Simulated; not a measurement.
## Run report: WS₂, single-point calculation

System: WS₂ (slab, 15 atoms in the cell).
Method: DFT, PBEsol, plane waves, PAW, no spin polarisation.

The structure derives from an entry of the Crystallography Open Database.

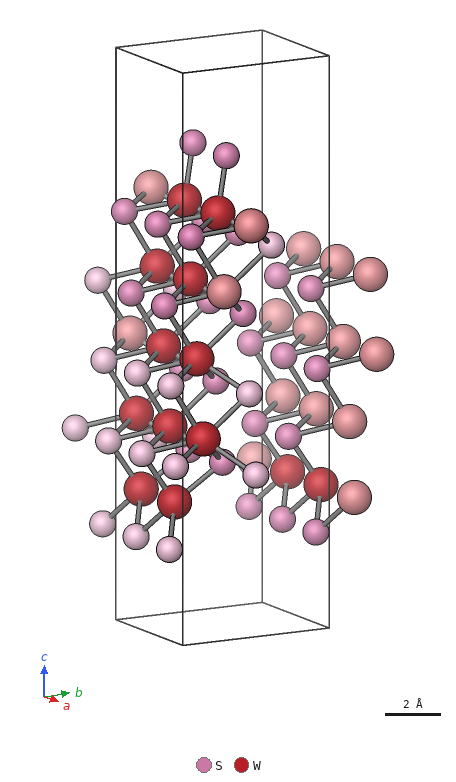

The structure as given in the input (ball-and-stick view of the 2 × 1 repeat of the cell, with the vacuum cut short, seen slightly off an axis; neighbours outside the cell are drawn fainter). An atom can appear more than once, as a periodic image.

### Input file
```yaml
crystal:
  lattice:
    - [3.1476068045, 0.0, 0.0]
    - [-1.5738034023, 6.4349390115, 0.0]
    - [0.0, 0.0, 28.0505303909]
  atoms:
    - { symbol: S, position: [0.9593311169, 0.9186807346, 0.2458324277] }
    - { symbol: W, position: [0.5261972946, 0.0524207713, 0.2978987447] }
    - { symbol: S, position: [0.673008859, 0.3460486827, 0.3458843662] }
    - { symbol: S, position: [0.4264008678, 0.852841065, 0.3642570717] }
    - { symbol: W, position: [0.0628577163, 0.125744264, 0.3881121787] }
    - { symbol: S, position: [0.2043701044, 0.408762949, 0.4433590522] }
    - { symbol: S, position: [0.9633863115, 0.9268028557, 0.4606569729] }
    - { symbol: W, position: [0.5945477721, 0.1891239467, 0.4840837325] }
    - { symbol: S, position: [0.7363345488, 0.4726964258, 0.5395319611] }
    - { symbol: S, position: [0.4954907063, 0.9910367195, 0.5565079663] }
    - { symbol: W, position: [0.1265504212, 0.2531188854, 0.5797299239] }
    - { symbol: S, position: [0.2722451393, 0.5444832464, 0.6368577243] }
    - { symbol: S, position: [0.0260680354, 0.0522177727, 0.6546171125] }
    - { symbol: W, position: [0.6588621353, 0.3177262647, 0.673921393] }
    - { symbol: S, position: [0.6849846141, 0.3695667022, 0.748583231] }
basis:
  ecutwfc: 420
kpoints:
  mp_grid: { grid: [9, 4, 1] }
hamiltonian:
  xc: pbesol
scf:
  occupations: { method: gaussian, width: 0.05 }
  n_extra_bands: 32
output:
  forces: true
  eigenvalues: true
efield:
  axis: 3
  dipole_correction: true
  ramp_width: 0.04
```

Hardware: 2 threads of Intel Xeon (Granite Rapids), 64 GiB of memory available, shared host.

Command:
```bash
dft run input.yaml --threads 2 --pin off --max-ram 5120MiB --backend cpu --events-out ev --progress --plain --runs-dir out
```

### Log
```
scf.n_extra_bands = 32 over 65 filled bands (N_el = 130.0): the run solves 97 bands
Engine: dft, x86_64-unknown-linux-gnu
Pseudopotentials: kind: paw
Pseudopotential: S, paw, valence charge 6, recommended cutoff 420 eV (normal), S.paw
Pseudopotential: W, paw, valence charge 14, recommended cutoff 420 eV (normal), W.paw
Functional definition: PBEsol
  exchange = pbesol_x
  correlation = pbesol_c
Crystal: 15 atoms, lattice volume = 568.154 Å³
Basis set: ecut = 420 eV, 11077 PW (Γ), exchange–correlation on 48×90×384 points (8 copies of the dense FFT grid, shifted against one another)
Bands: 97, of which v1, the nominal top of the filled ones, is band 65 counted from 1 (64 counted from 0)
Symmetry: 1 space group operations
Space group: P1 (ITA 1), of the structure as read, at distance tolerance 8.3e-5 Å
k-points: 19 of 36 (time reversal used)
Non-local potential: S, projectors of the file, l = 0: 2, l = 1: 2, l = 2: 2
Non-local potential: W, projectors of the file, l = 0: 3, l = 1: 2, l = 2: 2, l = 3: 1
PAW form: soft (Blöchl's): semilocal exchange-correlation on the pseudo side does not see the compensation charge
PAW frozen core: S, regenerated for the run's functional, and the local potential with it (the file was generated under x = pbe(κ = 0.804, μ = 0.2195149727645171), c = pbe(β = 0.06672455060314922))
PAW frozen core: W, regenerated for the run's functional, and the local potential with it (the file was generated under x = pbe(κ = 0.804, μ = 0.2195149727645171), c = pbe(β = 0.06672455060314922))
PAW one-centre angular grid: S, 110 points (default); XC on 64 Gauss nodes
PAW one-centre angular grid: W, 590 points (default); XC on 64 Gauss nodes
Initial density: superposition of atomic densities (neutral atoms: chi_scale 0, normalization atom), corrected by the library's trained network
Initial wavefunctions: pseudopotential atomic-orbital guess
Functional: x = pbesol(κ = 0.804, μ = 0.12345679012345678), c = pbesol(β = 0.046)
SCF iter   1: F=—  HF=-60141.283659 eV  |F-HF|=—  |Δ(HF+E_count)|=         —  Δρ=7.46e-3  dr2=8.04e-1  ethr=1.77e-3  p=-0.039 e·Å  D=-1.24e-2 V/Å  ΔV_dip=0.35 eV  dr2_dipole=4.50e-2  V_vac-E_F(+/−)=5.46/5.11 eV  ⟨swp⟩=8.1  Hψ=9465  notcnv=0  defer=244
efield: sawtooth ramp at fractional position 0.9772 (placed from the atoms, in the widest stretch of the axis that holds none; the zero of the levels goes with the place), width 0.0400; the density the first Hamiltonian is built on has a dipole p = -0.039 e·Å; the dipole correction subtracts the counter field D = -1.24e-2 V/Å, which shifts the + side's vacuum level by +0.35 eV against the − side's; the planar-averaged density in the ramp window peaks in size at 2.4e-5 e/Å³
preconditioner: auto → LDOS  [metal: Δε(μ)=0.009 eV  Ē_g=9.878 eV  σ=0.050 eV  W_gap=0.10  n_scr=86 (ndim 8)  ℏωp=14.8 eV  f_vac=0.470  D(μ)=7.18/eV (n_scr^D=34)  β→1.0]
SCF iter   2: F=—  HF=-60141.466412 eV  |F-HF|=—  |Δ(HF+E_count)|=   1.83e-1  Δρ=9.87e-3  dr2=1.66e0  ethr=6.18e-4  p=-0.010 e·Å  D=-3.21e-3 V/Å  ΔV_dip=0.09 eV  dr2_dipole=3.85e-5  V_vac-E_F(+/−)=5.30/5.21 eV  ⟨swp⟩=3.0  Hψ=3041  notcnv=0  defer=471
SCF iter   3: F=—  HF=-60141.216344 eV  |F-HF|=—  |Δ(HF+E_count)|=   2.50e-1  Δρ=2.96e-3  dr2=1.12e-1  ethr=6.18e-4  p=-0.018 e·Å  D=-5.70e-3 V/Å  ΔV_dip=0.16 eV  dr2_dipole=1.69e-3  V_vac-E_F(+/−)=5.36/5.20 eV  ⟨swp⟩=2.7  Hψ=2192  notcnv=0  defer=471
SCF iter   4: F=—  HF=-60141.199210 eV  |F-HF|=—  |Δ(HF+E_count)|=   1.71e-2  Δρ=9.02e-4  dr2=1.78e-2  ethr=8.60e-5  p=-0.026 e·Å  D=-8.40e-3 V/Å  ΔV_dip=0.24 eV  dr2_dipole=7.57e-4  V_vac-E_F(+/−)=5.42/5.19 eV  ⟨swp⟩=2.1  Hψ=2177  notcnv=0  defer=471
SCF iter   5: F=—  HF=-60141.197559 eV  |F-HF|=—  |Δ(HF+E_count)|=   1.65e-3  Δρ=4.72e-4  dr2=3.58e-3  ethr=1.37e-5  p=-0.026 e·Å  D=-8.19e-3 V/Å  ΔV_dip=0.23 eV  dr2_dipole=1.03e-7  V_vac-E_F(+/−)=5.41/5.18 eV  ⟨swp⟩=2.2  Hψ=2423  notcnv=0  defer=470
SCF iter   6: F=—  HF=-60141.197217 eV  |F-HF|=—  |Δ(HF+E_count)|=   3.42e-4  Δρ=2.90e-4  dr2=1.44e-3  ethr=2.76e-6  p=-0.026 e·Å  D=-8.30e-3 V/Å  ΔV_dip=0.23 eV  dr2_dipole=8.62e-5  V_vac-E_F(+/−)=5.41/5.17 eV  ⟨swp⟩=2.0  Hψ=2096  notcnv=0  defer=470
SCF iter   7: F=—  HF=-60141.197143 eV  |F-HF|=—  |Δ(HF+E_count)|=   7.41e-5  Δρ=1.83e-4  dr2=6.47e-4  ethr=1.11e-6  p=-0.026 e·Å  D=-8.43e-3 V/Å  ΔV_dip=0.24 eV  dr2_dipole=9.50e-5  V_vac-E_F(+/−)=5.40/5.17 eV  ⟨swp⟩=2.1  Hψ=1842  notcnv=0  defer=465
SCF iter   8: F=—  HF=-60141.197112 eV  |F-HF|=—  |Δ(HF+E_count)|=   3.07e-5  Δρ=1.19e-4  dr2=2.81e-4  ethr=4.98e-7  p=-0.027 e·Å  D=-8.51e-3 V/Å  ΔV_dip=0.24 eV  dr2_dipole=3.84e-5  V_vac-E_F(+/−)=5.40/5.16 eV  ⟨swp⟩=1.9  Hψ=1762  notcnv=0  defer=465
SCF iter   9: F=—  HF=-60141.197090 eV  |F-HF|=—  |Δ(HF+E_count)|=   2.24e-5  Δρ=4.98e-5  dr2=3.33e-5  ethr=2.16e-7  p=-0.027 e·Å  D=-8.53e-3 V/Å  ΔV_dip=0.24 eV  dr2_dipole=6.82e-6  V_vac-E_F(+/−)=5.40/5.16 eV  ⟨swp⟩=2.1  Hψ=1893  notcnv=0  defer=465
SCF iter  10: F=—  HF=-60141.197200 eV  |F-HF|=—  |Δ(HF+E_count)|=   1.10e-4  Δρ=3.19e-5  dr2=1.21e-5  ethr=2.56e-8  p=-0.027 e·Å  D=-8.53e-3 V/Å  ΔV_dip=0.24 eV  dr2_dipole=5.81e-7  V_vac-E_F(+/−)=5.40/5.16 eV  ⟨swp⟩=1.9  Hψ=1996  notcnv=0  defer=461
SCF iter  11: F=—  HF=-60141.197200 eV  |F-HF|=—  |Δ(HF+E_count)|=   1.16e-8  Δρ=1.82e-5  dr2=5.70e-6  ethr=9.33e-9  p=-0.027 e·Å  D=-8.51e-3 V/Å  ΔV_dip=0.24 eV  dr2_dipole=4.05e-8  V_vac-E_F(+/−)=5.40/5.16 eV  ⟨swp⟩=1.8  Hψ=1686  notcnv=0  defer=461
SCF iter  12: F=—  HF=-60141.197200 eV  |F-HF|=—  |Δ(HF+E_count)|=   1.89e-7  Δρ=9.72e-6  dr2=1.23e-6  ethr=4.38e-9  p=-0.027 e·Å  D=-8.50e-3 V/Å  ΔV_dip=0.24 eV  dr2_dipole=1.32e-8  V_vac-E_F(+/−)=5.40/5.16 eV  ⟨swp⟩=1.9  Hψ=1549  notcnv=0  defer=461
SCF iter  13: F=—  HF=-60141.197200 eV  |F-HF|=—  |Δ(HF+E_count)|=   9.38e-8  Δρ=4.74e-6  dr2=2.37e-7  ethr=9.46e-10  p=-0.027 e·Å  D=-8.49e-3 V/Å  ΔV_dip=0.24 eV  dr2_dipole=5.40e-9  V_vac-E_F(+/−)=5.40/5.16 eV  ⟨swp⟩=2.0  Hψ=1919  notcnv=0  defer=461
SCF iter  14: F=-60141.197200 eV  HF=-60141.197200 eV  |F-HF|=2.53e-8  |Δ(HF+E_count)|=   7.45e-8  Δρ=2.46e-6  dr2=7.70e-8  ethr=7.69e-11  p=-0.027 e·Å  D=-8.49e-3 V/Å  ΔV_dip=0.24 eV  dr2_dipole=1.51e-9  V_vac-E_F(+/−)=5.40/5.16 eV  ⟨swp⟩=21.5  Hψ=12484  notcnv=0
SCF 1 converged in 14 iterations: F = -60141.197200 eV  dr2 = 7.70e-8
  greatest PAW one-centre occupation: 1.000 electrons in one spin orbital (limit 2), on the W atom at site 7 (counted from 0), in its partial waves of l = 0
```

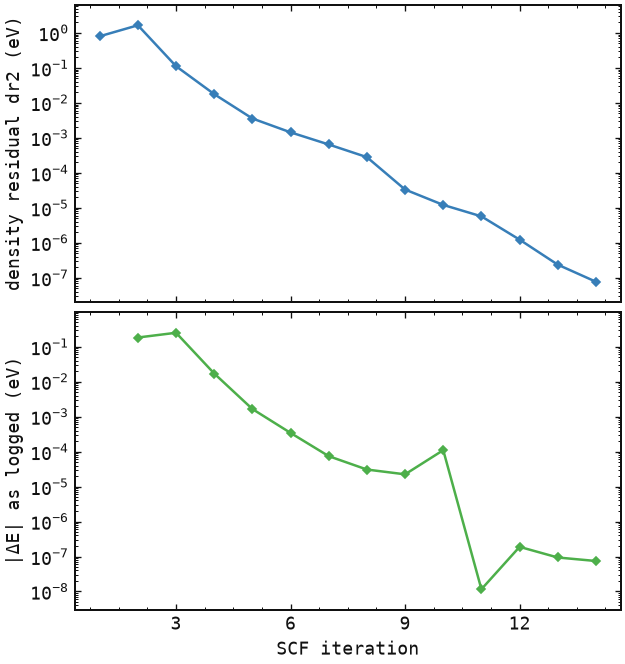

Convergence of the self-consistent field: density residual dr2 and size of the energy change against the SCF iteration. The residual comes down, with one marked jump up, by a factor of about 2, at step 2.

```
SCF converged after 14 iterations
Free energy (F): -60141.197200 eV
Harris-Foulkes:  -60141.197200 eV  (|F-HF|=2.53e-8)
Internal energy: -60141.188105 eV  (E = F + TS)
E sigma→0 (E₀):  -60141.192652 eV
Entropy (-TS):   -0.009095 eV (-0.606 meV/atom)
Fermi energy:    2.669033 eV
Dipole field:    D = -0.008520 V/Å  (p = -0.026751 e·Å, saw-weighted, corrected)
Work function:   Φ+ = 5.3985 eV   Φ− = 5.1595 eV
Levels:          The Fermi level and band energies are counted from a zero that moves with the ramp; work functions are not
--- Per-component energies (eV) ---
  E_band       = -2092.685872
  E_kinetic    = 3325.040308
  E_local      = -101974.211892  (includes V_loc(G=0)·N_el)
  E_nonlocal   = 303.704233
  E_hartree    = 49502.927764
  E_xc         = -2286.596128
  E_vxc        = -2065.586678  (∫ρ·V_xc dr)
  E_paw        = -48022.963412  (= ΣΔE_a)
  E_vpaw       = -687.303891  (= ΣTr[D̂ρ^β])
  E_aug_tail   = -0.000318  (compensation charges beyond the density's cutoff)
  E_efield     = 0.000114  (sawtooth field / dipole correction)
  E_vefield    = -0.173767  (∫n·V_field dr)
  E_ewald      = 39009.182772
  E_core_change = 1.728454  (= ΣΔE_core)
  E_smearing   = -0.009095  (= −TS)
  E_closure    = 0.000000  (closes the sum)
  Σ components = -60141.197200   (vs F -60141.197200, Δ=0.00e0)
--- Forces (eV/Å), atoms counted from 1 ---
  atom   1  S      0.00001249     0.00070645    -0.00028339
  atom   2  W     -0.00001829     0.00489125    -0.00114534
  atom   3  S      0.00000202    -0.00396645    -0.00218114
  atom   4  S     -0.00000523    -0.00009056     0.00154874
  atom   5  W      0.00000708     0.00203463     0.00225652
  atom   6  S     -0.00001745    -0.00094270     0.00170488
  atom   7  S     -0.00001616     0.00013943     0.00082669
  atom   8  W      0.00003916    -0.00112802     0.00044100
  atom   9  S      0.00000549     0.00223841    -0.00053950
  atom  10  S      0.00001149    -0.00083211     0.00500553
  atom  11  W     -0.00001466     0.00033350    -0.00150894
  atom  12  S      0.00001534    -0.00457036    -0.00015716
  atom  13  S     -0.00000798    -0.00189931     0.00071008
  atom  14  W     -0.00002096     0.00313660    -0.00780610
  atom  15  S      0.00000777    -0.00010359     0.00114193
  max |Σ_I F_I| component: 5.28e-5 eV/Å
--- Band table (eV; the first three rows and the last of 19) ---
  k-point 0: bands = ["-71.8584", "-71.8513", "-71.8152", "-71.7695", "-71.6952", "-36.3250", "-36.2844", "-36.2233", "-36.1549", "-36.1086", "-36.0907", "-36.0838", "-36.0774", "-36.0609", "-36.0067", "-35.9825", "-35.9478", "-35.8818", "-35.8401", "-35.8363", "-12.7869", "-12.3177", "-11.6924", "-11.0964", "-11.0036", "-10.8785", "-10.6533", "-10.4727", "-10.4224", "-9.8292", "-4.7273", "-4.4560", "-4.2264", "-3.9352", "-3.0715", "-2.9690", "-2.7357", "-2.5057", "-2.2869", "-1.8576", "-1.4539", "-1.3018", "-1.1963", "-0.9843", "-0.9527", "-0.9456", "-0.9422", "-0.5196", "-0.5081", "-0.4558", "-0.0658", "0.0227", "0.1462", "0.1990", "0.3199", "0.5985", "0.7019", "0.8005", "0.9312", "0.9471", "1.0206", "1.3964", "1.6386", "1.7225", "2.1154", "2.4588", "3.2540", "3.7224", "4.3635", "4.4264", "4.6639", "4.7024", "4.8126", "5.0090", "5.1935", "5.3160", "5.3523", "5.5302", "5.6539", "5.8070", "5.9058", "6.1931", "6.3003", "6.5491", "6.6257", "6.6776", "7.0884", "7.5601", "7.7970", "8.0938", "8.3026", "8.7222", "8.9105", "9.2134", "9.4055", "9.5070", "9.5839"]
  k-point 1: bands = ["-71.8584", "-71.8513", "-71.8152", "-71.7695", "-71.6952", "-36.3250", "-36.2844", "-36.2233", "-36.1549", "-36.1086", "-36.0907", "-36.0838", "-36.0774", "-36.0609", "-36.0067", "-35.9825", "-35.9478", "-35.8818", "-35.8401", "-35.8363", "-12.7151", "-12.2525", "-11.6455", "-11.2223", "-10.9969", "-10.9690", "-10.7352", "-10.4806", "-10.4545", "-9.8241", "-4.4216", "-4.3788", "-3.9573", "-3.7780", "-3.0778", "-2.9127", "-2.6726", "-2.4761", "-2.3897", "-1.8426", "-1.6500", "-1.2762", "-1.2385", "-1.0865", "-0.9827", "-0.9510", "-0.9258", "-0.8047", "-0.5141", "-0.4391", "-0.2904", "-0.0321", "0.0051", "0.0801", "0.1575", "0.3510", "0.5250", "0.5637", "0.7600", "0.9073", "1.0940", "1.5231", "1.9465", "2.1415", "2.2112", "2.4329", "3.2562", "3.6840", "4.4777", "4.5998", "4.7045", "4.7552", "4.7627", "4.9590", "5.1632", "5.3678", "5.3905", "5.5948", "5.6195", "5.7044", "5.9694", "6.0083", "6.3897", "6.5947", "6.7852", "6.9865", "7.3940", "7.6892", "7.8701", "8.2665", "8.4414", "8.7580", "8.9348", "9.1907", "9.4436", "9.4773", "9.6176"]
  k-point 2: bands = ["-71.8584", "-71.8513", "-71.8152", "-71.7695", "-71.6952", "-36.3250", "-36.2844", "-36.2233", "-36.1549", "-36.1086", "-36.0907", "-36.0838", "-36.0774", "-36.0609", "-36.0067", "-35.9825", "-35.9478", "-35.8818", "-35.8401", "-35.8363", "-12.6297", "-12.1766", "-11.6004", "-11.3481", "-11.1154", "-10.9392", "-10.8191", "-10.5257", "-10.4594", "-9.8198", "-4.3631", "-3.9304", "-3.6967", "-3.5257", "-3.1642", "-2.8220", "-2.6084", "-2.5249", "-2.3366", "-1.9514", "-1.8406", "-1.4358", "-1.3197", "-1.2492", "-1.1266", "-0.9551", "-0.9471", "-0.9025", "-0.5196", "-0.5096", "-0.4229", "-0.2779", "-0.1193", "-0.0133", "0.1684", "0.1831", "0.4243", "0.5266", "0.8012", "0.8687", "1.1229", "1.5784", "2.0788", "2.1881", "2.4079", "2.5010", "3.2584", "3.6435", "4.5460", "4.7165", "4.7270", "4.8868", "4.9109", "4.9492", "5.0123", "5.3586", "5.4226", "5.5284", "5.5930", "5.6657", "5.8727", "6.0287", "6.4511", "6.6615", "6.9456", "7.5362", "7.7745", "7.9271", "8.2208", "8.3470", "8.4595", "8.7026", "8.8461", "8.9417", "9.1258", "9.3155", "9.4411"]
  k-point 18: bands = ["-71.8481", "-71.8413", "-71.8044", "-71.7620", "-71.6859", "-36.3624", "-36.3497", "-36.2966", "-36.2452", "-36.2170", "-36.1658", "-36.1384", "-36.1108", "-36.0833", "-36.0445", "-36.0347", "-35.9675", "-35.9578", "-35.9536", "-35.9298", "-11.0197", "-10.8125", "-10.6181", "-10.5700", "-10.4260", "-10.3998", "-10.3652", "-10.3189", "-9.7804", "-9.1014", "-4.3718", "-4.3551", "-3.9578", "-3.8706", "-3.5743", "-3.3116", "-3.1547", "-3.0298", "-2.9873", "-2.7156", "-2.4652", "-2.2930", "-2.0983", "-1.8014", "-1.7150", "-1.5311", "-1.4377", "-1.3458", "-1.2956", "-0.8928", "-0.8080", "-0.6916", "-0.4604", "-0.3786", "-0.1959", "-0.1286", "0.0180", "0.1837", "0.3169", "0.4760", "1.0381", "1.1070", "1.4943", "1.8372", "2.9948", "3.4502", "3.5180", "4.1435", "4.4358", "4.4726", "4.7719", "4.9244", "5.1123", "5.2785", "5.3672", "5.4664", "5.5651", "5.9688", "6.0710", "6.1311", "6.3529", "6.4874", "6.6137", "7.0437", "7.2655", "7.5562", "7.8531", "8.2101", "8.5610", "9.0857", "9.3079", "9.3844", "9.5001", "9.6513", "9.8475", "9.9798", "10.1471"]
```

### Results in brief

```tsv
quantity	value
outcome	converged
electrons treated	130
free energy	−60141.1972 eV
Fermi energy	2.669 eV
gap on the k-point mesh	none (metallic)
largest force (length of the vector)	0.008 eV/Å
wall time	30 s (CPU time 60 s)
peak memory	1.4 GiB
```

### Remarks

Settings chosen away from the usual ones: scf.n_extra_bands set to 32. Spin–orbit coupling is left out, which matters for W.
